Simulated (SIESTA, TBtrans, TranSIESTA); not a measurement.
# Transport through point contact of two Cu(111) tips, apexes (Cu and Cu) 2.57 Å apart as built, 3 x 3 cell (relaxed at zero bias, lead layers held), part 4 of 4

The experiment to be met: in break junctions of the monovalent metals, Cu among them, the last plateau before tunnelling lies close to 1 G0 and is taken as a one-atom contact (Quantum properties of atomic-sized conductors (review, 2002), arXiv cond-mat/0208239). A study of how the conductance of point contact of two Cu(111) tips, apexes (Cu and Cu) 2.57 Å apart as built, 3 x 3 cell (relaxed at zero bias, lead layers held) changes with the level of theory. The current runs along the third cell vector; the first and last atoms are layers of the leads.

SIESTA 5.4.2, TBtrans 5.4.2 and TranSIESTA 5.4.2; PBE, numerical atomic orbitals (SZP), PseudoDojo norm-conserving files converted to PSML; other levels are named step by step (the session's first sound run).

So far, transmission at the Fermi level: step 5 (transmission at zero bias, case PBE, SZP, periodic) 0.891; step 7 (case basis SZ) 0.734; step 9 (case basis DZP) 0.816; step 11 (LDA PseudoDojo norm-conserving, case functional LDA) 0.792; step 12 (case transverse k mesh 1×1) 0.242.

In doubt: a PseudoDojo file used here is known to give poor structures and forces (step 14), which bears on pressures, cells, forces and phonons.

### 14. T(E) at 0 V

This step: PBE, numerical atomic orbitals (SZP), PseudoDojo norm-conserving files converted to PSML; open system by non-equilibrium Green functions (TBtrans 5.4.2).

Contents of TBT.fdf:

```
TS.Voltage 0 eV
%block TBT.k
  4 0 0 0.0
  0 4 0 0.0
  0 0 1 0.0
%endblock TBT.k
%block TBT.Contour.line
  from -1.02 eV to 1.02 eV
  delta 0.04 eV
  method mid-rule
%endblock TBT.Contour.line
TBT.T.Bulk true
TBT.DOS.Gf true
TBT.T.Eig 5
TBT.Elecs.Eta 0.0001 eV
%include DEV.fdf
```

On the command line:

```console
$ OMP_NUM_THREADS=1 mpirun -n 8 tbtrans TBT.fdf > open.tbt0.out
```

Output:

```text
[set-up: chosen lines alone; mixer, timer, moment and ruler lines and repeats of a warning are left out throughout]
                           *  WELCOME TO TBtrans  *
reinit: Reading from file TBT.fdf
reinit: System Label: DEV
tbt: Number of transport k-points = 10
tbt: Electronic temperature (reference)             =  300.0000 K
tbt: No applied bias
tbt:           >> Electrodes <<
tbt: >> Left
tbt:   Chemical shift                               =    0.000000 eV
tbt:   Electronic temperature                       =  300.000000 K
tbt:   Electrode self-energy imaginary Eta          =  0.1000E-03 eV
tbt: >> Right
tbt:   Chemical shift                               =    0.000000 eV
tbt:   Electronic temperature                       =  300.000000 K
tbt:   Electrode self-energy imaginary Eta          =  0.1000E-03 eV
ts:              >> TBtrans contour <<
 Left principal cell is perfect!
 Right principal cell is perfect!
Region (17): [A]-device
  [ 28 -- 44 ]
  [ 1 -- 27 ]
  [ 28 -- 32 ]
  [ 45 -- 71 ]
  [ 32 -- 44 ]
Region (2): [TRI] device region
tbt: [memory] sum of electrode and sparse: 30.931 MB
tbt: Estimated file size of DEV.TBT.nc: 1.822 MB
[...]
Currents (ensure entire Fermi function window):
Left -> Right, V [V] / I [A]:  0.00000     V /  0.00000     A
Left -> Right, V [V] / P [W]:  0.00000     V /  0.00000     W
```

Elapsed: 8.5 min, on 8 MPI ranks of Arm Neoverse N1, shared host; peak memory 0.82 GiB.

The run finished with changed settings (negf = true); it serves as a test.

The cycle met its tolerances with 0.92 electrons too many, so this case is not a sound solution and its transmission is not used. The charge balance is the check that shows it.

Side by side:

```tsv
quantity	this run	sound run	difference
transmission at the Fermi level	0.88029	0.89090	-0.0106
conductance (G₀)	0.85490	0.85597	-0.00106
```

### 15. The ladder of levels

This step: transmission of one junction over levels of basis, functional and code, with cost (SIESTA post-processed).

The levels are set side by side. They share one geometry, unless a row names other leads, so they differ by the settings that each row names.

Times from shared hosts; unsound rungs are left out. Ladder, by row:

```tsv
level	program	T at E_F, sum over listed spins	conductance (G0)	r.m.s. of T(E) from the first row	core-minutes, all zero-bias steps
PBE, SZP, periodic	TBtrans	0.8909	0.856	0	189.9
basis SZ	TBtrans	0.7343	0.7343	0.09344	72.03
basis DZP	TBtrans	0.8159	0.8111	0.03721	485.3
functional LDA	TBtrans	0.7922	0.8368	0.02046	196.8
transverse k mesh 1×1	TBtrans	0.2421	0.2437	0.4017	141.7
```

1e-10 stands for smaller values and for energies where a level's lead has no channel. Transmission against energy, zero at the Fermi level:

```tsv
energy (eV)	PBE, SZP, periodic	basis SZ	basis DZP	functional LDA	transverse k mesh 1×1
-1.000	0.553	0.727	0.609	0.530	0.597
-0.800	0.603	0.731	0.633	0.591	0.601
-0.600	0.644	0.732	0.689	0.628	0.0831
-0.400	0.787	0.735	0.797	0.776	0.879
-0.280	0.817	0.736	0.839	0.803	0.365
-0.200	0.856	0.736	0.867	0.844	0.286
-0.160	0.871	0.736	0.869	0.861	0.267
-0.080	0.883	0.735	0.783	0.882	0.248
-0.040	0.843	0.735	0.901	0.878	0.244
0.000	0.891	0.734	0.816	0.792	0.242
0.040	0.844	0.734	0.758	0.878	0.243
0.200	0.716	0.733	0.714	0.706	0.260
0.400	0.735	0.731	0.739	0.725	0.311
0.600	0.780	0.731	0.782	0.771	0.398
0.800	0.835	0.732	0.834	0.827	0.533
0.880	0.855	0.733	0.812	0.850	0.602
1.000	0.837	0.735	0.824	0.832	0.723
```

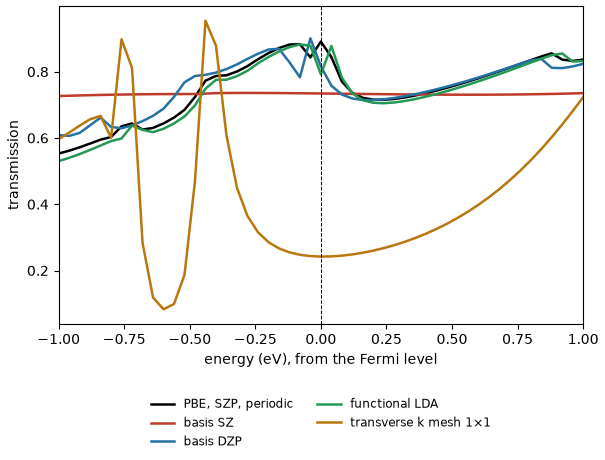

Transmission, plotted against energy.

### 16. Results

```json
{"conductance, PBE, SZP, periodic": "0.856 G₀", "conductance, basis SZ": "0.734 G₀", "conductance, basis DZP": "0.811 G₀", "conductance, functional LDA": "0.837 G₀", "conductance, transverse k mesh 1×1": "0.244 G₀", "largest force component left on a free atom in the relaxation shown, at its settings": "0.0273 eV/Å"}
```

With T(E) at one k-point, a test of sampling and no level, the conductance is 0.244 G0. The conductance is 0.811 G0 by basis DZP and spans 0.734 (basis SZ) to 0.856 G0 (PBE, SZP, periodic) over the 4 levels of the ladder counted here; side tests aren't counted. So the choice matters moderately. Against the experiment, the case PBE, SZP, periodic gives 0.856 G0, which is lower; 0 of the 5 cases fall between 0.9 and 1.05 G0. A histogram averages over many geometries, of which this is one. Among rungs that give a conductance the cost spans 72 to 485 core-minutes on shared hosts, where costs within about 30 % count as alike and the number of cycles enters too; among the ladder's rungs the cheapest within 10 % of the conductance by PBE, SZP, periodic is PBE, SZP, periodic or functional LDA, a match at the Fermi level that need not hold over the whole curve. The lower face lies in the electrode layer itself, so the junction's own Hamiltonian is kept there and the leads enter by their self-energies alone. In the case basis DZP T(E) doesn't run one way near the Fermi level; it lies from 0.73 to 0.90 within 0.08 eV. T(E) is not on one transverse mesh throughout (4×4 and 1×1), so differences between cases hold the meshes' errors too. After the relaxation the apexes stand 3.00 Å apart. Of the session's 20 records, 6 are not shown: repeated electrode runs and relaxations, cycles of the same form as earlier ones, some side tests of settings, or summaries that rest on unsound runs.

[Logs are printed without paths, hosts, clocks, repeated set-up lines and the standing remarks that a program may print on its own settings, such as how far it seeks lower states.]

[Hosts, paths, dates, database ids (printed as entryN), source tags and the programs' standing remarks are cut or masked in the printed files.]

[The hand estimate by Mott's formula is printed only where it lies within 25 % of the full integral.]
